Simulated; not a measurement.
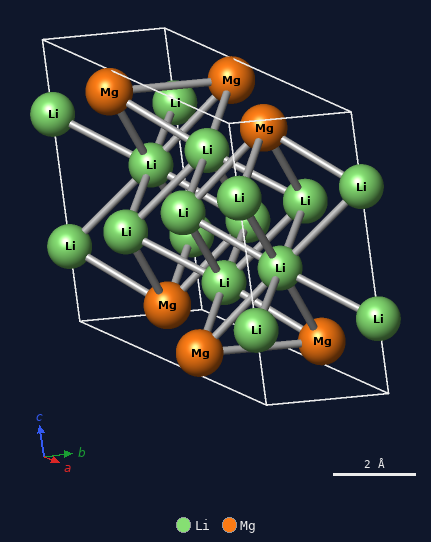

Figure 1. The structure (ball-and-stick view of the cell 2 times as large as that of the calculation, set on its symmetry axes, seen slightly off an axis). An atom can appear more than once, as a periodic image.

Li₂Mg: single-point calculation

The run: single-point calculation of Li₂Mg (C2/m, 6 atoms in the cell). Method and program: DFT PBEsol, scalar-relativistic, plane waves, PAW, no spin polarisation.

The structure derives from a Materials Project entry.

**Input file**
```yaml
crystal:
  lattice:
    - [0.0, -3.30973899, 0.0]
    - [-5.5001934739, 1.654869495, 0.0]
    - [2.2067832378, 0.0, -6.6612967715]
  atoms:
    - { symbol: Li, position: [0.99836656, 0.99673312, 0.26490145] }
    - { symbol: Li, position: [0.3291778, 0.6583556, 0.41509387] }
    - { symbol: Li, position: [0.6708222, 0.3416444, 0.58490613] }
    - { symbol: Li, position: [0.00163344, 0.00326688, 0.73509855] }
    - { symbol: Mg, position: [0.34143632, 0.68287264, 0.91685635] }
    - { symbol: Mg, position: [0.65856368, 0.31712736, 0.08314365] }
basis:
  ecutwfc: 420
  fft_grid_basis: typed
kpoints:
  mp_grid: { grid: [10, 10, 6] }
hamiltonian:
  xc: pbesol
  pseudopotentials: { kind: paw }
scf:
  occupations: { method: gaussian, width: 0.05 }
output:
  forces: true
  stress: true
  eigenvalues: true
  bader: true
  write_density: true
  volumetric_format: npy
```

Run on 2 threads of Arm Neoverse N1, 98 GiB of memory available, shared host.

Launch command:
```bash
dft run input.yaml --threads 2 --pin off --max-ram 4096MiB --backend cpu --events-out ev --progress --plain --runs-dir out
```

**The program's output**
```
Engine: dft, aarch64-unknown-linux-gnu
Pseudopotentials: kind: paw
Pseudopotential: Li, paw, valence charge 3, recommended cutoff 420 eV (normal), Li.paw
Pseudopotential: Mg, paw, valence charge 10, recommended cutoff 420 eV (normal), Mg.paw
Functional definition: PBEsol
  exchange = pbesol_x
  correlation = pbesol_c
Crystal: 6 atoms, lattice volume = 121.264 Å³
Basis set: ecut = 420 eV, 2381 PW (Γ), exchange–correlation on 48×80×96 points (8 copies of the dense FFT grid, shifted against one another)
Bands: 22, of which v1, the nominal top of the filled ones, is band 16 counted from 1 (15 counted from 0)
Symmetry: 4 space group operations
Space group: C2/m (ITA 12), of the structure as read, at distance tolerance 4.9e-5 Å
k-points: 172 of 600
Non-local potential: Li, projectors of the file, l = 0: 3, l = 1: 2, l = 2: 1
Non-local potential: Mg, projectors of the file, l = 0: 3, l = 1: 2, l = 2: 1
PAW form: soft (Blöchl's): semilocal exchange-correlation on the pseudo side does not see the compensation charge
PAW frozen core: Mg, regenerated for the run's functional, and the local potential with it (the file was generated under x = pbe(κ = 0.804, μ = 0.2195149727645171), c = pbe(β = 0.06672455060314922))
PAW one-centre angular grid: Li, 110 points (default); XC on 64 Gauss nodes
PAW one-centre angular grid: Mg, 110 points (default); XC on 64 Gauss nodes
Initial density: superposition of atomic densities (neutral atoms: chi_scale 0, normalization atom), corrected by the library's trained network
Initial wavefunctions: pseudopotential atomic-orbital guess
Functional: x = pbesol(κ = 0.804, μ = 0.12345679012345678), c = pbesol(β = 0.046)
SCF iter   1: F=—  HF=-4636.321404 eV  |F-HF|=—  |Δ(HF+E_count)|=         —  Δρ=1.80e-3  dr2=2.83e-3  ethr=1.77e-3  ⟨swp⟩=6.6  Hψ=19176  notcnv=0  defer=11
preconditioner: auto → Kerker (q_TF=auto, 2.185 Å⁻¹)  [metal: Δε(μ)=0.003 eV  Ē_g=4.643 eV  σ=0.050 eV  W_gap=0.03  n_scr=20 (ndim 8)  ℏωp=9.5 eV  f_vac=0.000  D(μ)=2.78/eV (n_scr^D=16)]
SCF iter   2: F=—  HF=-4636.317998 eV  |F-HF|=—  |Δ(HF+E_count)|=   3.41e-3  Δρ=8.73e-4  dr2=1.06e-3  ethr=8.83e-6  ⟨swp⟩=2.6  Hψ=7762  notcnv=0  defer=33
SCF iter   3: F=—  HF=-4636.317323 eV  |F-HF|=—  |Δ(HF+E_count)|=   6.75e-4  Δρ=2.19e-4  dr2=1.21e-4  ethr=3.30e-6  ⟨swp⟩=2.6  Hψ=6555  notcnv=0  defer=33
SCF iter   4: F=—  HF=-4636.317296 eV  |F-HF|=—  |Δ(HF+E_count)|=   2.68e-5  Δρ=3.94e-5  dr2=2.62e-6  ethr=3.78e-7  ⟨swp⟩=2.0  Hψ=4050  notcnv=0  defer=33
SCF iter   5: F=—  HF=-4636.317271 eV  |F-HF|=—  |Δ(HF+E_count)|=   2.47e-5  Δρ=1.75e-5  dr2=2.27e-7  ethr=8.20e-9  ⟨swp⟩=2.0  Hψ=6242  notcnv=0  defer=33
SCF iter   6: F=-4636.317271 eV  HF=-4636.317271 eV  |F-HF|=3.95e-8  |Δ(HF+E_count)|=   2.17e-7  Δρ=4.11e-6  dr2=6.72e-8  ethr=3.13e-10  ⟨swp⟩=7.9  Hψ=15916  notcnv=0
SCF 1 converged in 6 iterations: F = -4636.317271 eV  dr2 = 6.72e-8
  greatest PAW one-centre occupation: 1.000 electrons in one spin orbital (limit 2), on the Mg atom at site 5 (counted from 0), in its partial waves of l = 0
```

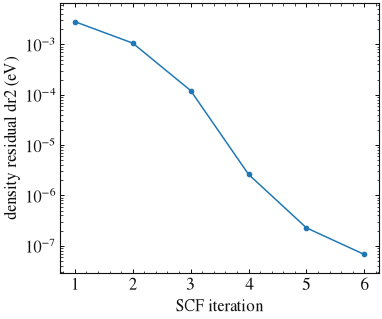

Figure 2. Convergence of the self-consistent field: density residual dr2 against the SCF iteration. The residual falls at every step.

```
SCF converged after 6 iterations
Free energy (F): -4636.317271 eV
Harris-Foulkes:  -4636.317271 eV  (|F-HF|=3.95e-8)
Internal energy: -4636.313802 eV  (E = F + TS)
E sigma→0 (E₀):  -4636.315537 eV
Entropy (-TS):   -0.003469 eV (-0.578 meV/atom)
Fermi energy:    2.760474 eV
--- Per-component energies (eV) ---
  E_band       = -1103.222197
  E_kinetic    = 234.973748
  E_local      = -4278.479009  (includes V_loc(G=0)·N_el)
  E_nonlocal   = 60.245332
  E_hartree    = 1552.627151
  E_xc         = -96.157200
  E_vxc        = -124.618286  (∫ρ·V_xc dr)
  E_paw        = -641.078249  (= ΣΔE_a)
  E_vpaw       = -100.600794  (= ΣTr[D̂ρ^β])
  E_aug_tail   = 0.000070  (compensation charges beyond the density's cutoff)
  E_ewald      = -1468.563371
  E_core_change = 0.117725  (= ΣΔE_core)
  E_smearing   = -0.003469  (= −TS)
  E_closure    = 0.000000  (closes the sum)
  Σ components = -4636.317271   (vs F -4636.317271, Δ=0.00e0)
--- Forces (eV/Å), atoms counted from 1 ---
  atom   1  Li     0.00046011     0.00000000     0.02979195
  atom   2  Li    -0.00264027     0.00000000    -0.01415021
  atom   3  Li     0.00264027     0.00000000     0.01415021
  atom   4  Li    -0.00046011     0.00000000    -0.02979195
  atom   5  Mg     0.00117518     0.00000000    -0.01192407
  atom   6  Mg    -0.00117518     0.00000000     0.01192407
  max |Σ_I F_I| component: 3.47e-18 eV/Å
--- Stress (GPa, compression-positive) ---
       -0.102608       0.000000       0.036564
        0.000000       0.334273       0.000000
        0.036564       0.000000      -0.420453
  P = ⅓ Tr σ = -0.0629 GPa (-0.629 kbar)
--- Band table (eV; the first three rows and the last of 172) ---
  k-point 0: bands = ["-72.6873", "-72.6855", "-42.9821", "-42.9695", "-42.9015", "-42.9011", "-39.6354", "-39.6322", "-39.6320", "-39.6228", "-39.6182", "-39.6165", "-2.4967", "0.7891", "1.0003", "2.1314", "2.3739", "2.9662", "4.5640", "8.0007", "8.1935", "8.8646"]
  k-point 1: bands = ["-72.6873", "-72.6855", "-42.9821", "-42.9695", "-42.9015", "-42.9011", "-39.6354", "-39.6322", "-39.6320", "-39.6228", "-39.6182", "-39.6165", "-2.4581", "0.1371", "1.7549", "2.1006", "2.3150", "3.2109", "4.7257", "6.9590", "7.6682", "8.3342"]
  k-point 2: bands = ["-72.6873", "-72.6855", "-42.9821", "-42.9695", "-42.9014", "-42.9011", "-39.6354", "-39.6321", "-39.6320", "-39.6228", "-39.6182", "-39.6165", "-2.3695", "-0.3869", "1.9763", "2.0402", "2.9727", "3.6690", "5.1063", "5.9906", "6.3211", "7.4074"]
  k-point 171: bands = ["-72.6860", "-72.6857", "-42.9728", "-42.9723", "-42.9001", "-42.8985", "-39.6354", "-39.6347", "-39.6323", "-39.6300", "-39.6227", "-39.6203", "0.6250", "1.4413", "2.1335", "2.5636", "3.0497", "4.3869", "5.0162", "5.1721", "5.5663", "5.9013"]
--- Bader charges: 6 sites ---
  site symbol  charge [e]  shift [e] shared [e]
     0     Li      0.7988     0.0002     0.6259
     1     Li      0.7985     0.0000     0.7203
     2     Li      0.7986     0.0000     0.7203
     3     Li      0.7988     0.0002     0.6258
     4     Mg     -1.3461     0.0003    -1.3461
     5     Mg     -1.3461     0.0003    -1.3461
  maxima off the nuclei: 1, with 0.5024 electrons
  on the straight line to a nucleus their density falls by 1.3e-2 of itself; PAW files or a low cutoff
  can make one that falls by little (a run on other files and one at a higher cutoff tell): if they did, read the shared
  charge, to which what the maxima have on the atom's side is counted
  estimated error of the sums over rays = 4.8e-4 e
```

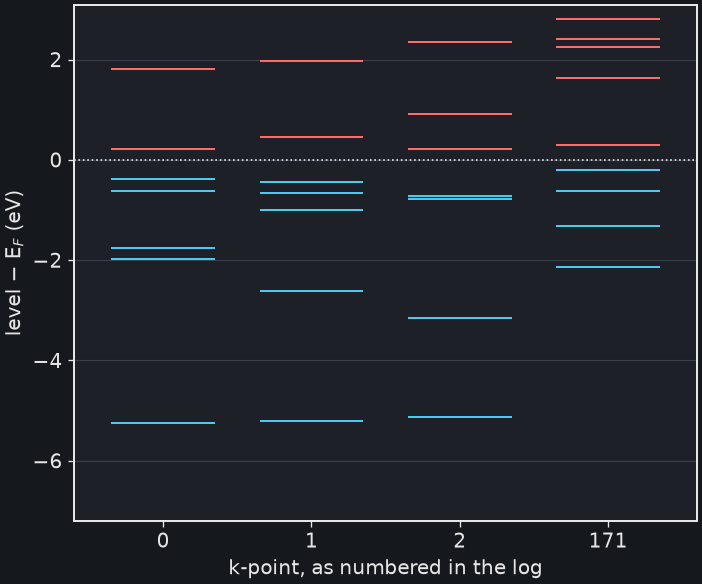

Figure 3. Kohn–Sham levels near the Fermi level (dotted) at the few k-points that the log prints; levels within 0.02 eV of each other stand side by side. The system is metallic on the full mesh.

**Key numbers**

| quantity | value |
| --- | --- |
| outcome | converged |
| space group (tolerance 0.01 Å) | C2/m (12) |
| electrons treated | 32 |
| free energy | −4636.3173 eV |
| Fermi energy | 2.760 eV |
| gap on the k-point mesh | none (metallic) |
| pressure | −0.06 GPa |
| largest force (length of the vector) | 0.030 eV/Å |
| wall time | 60 s (CPU time 2 min) |
| peak memory | 0.58 GiB |
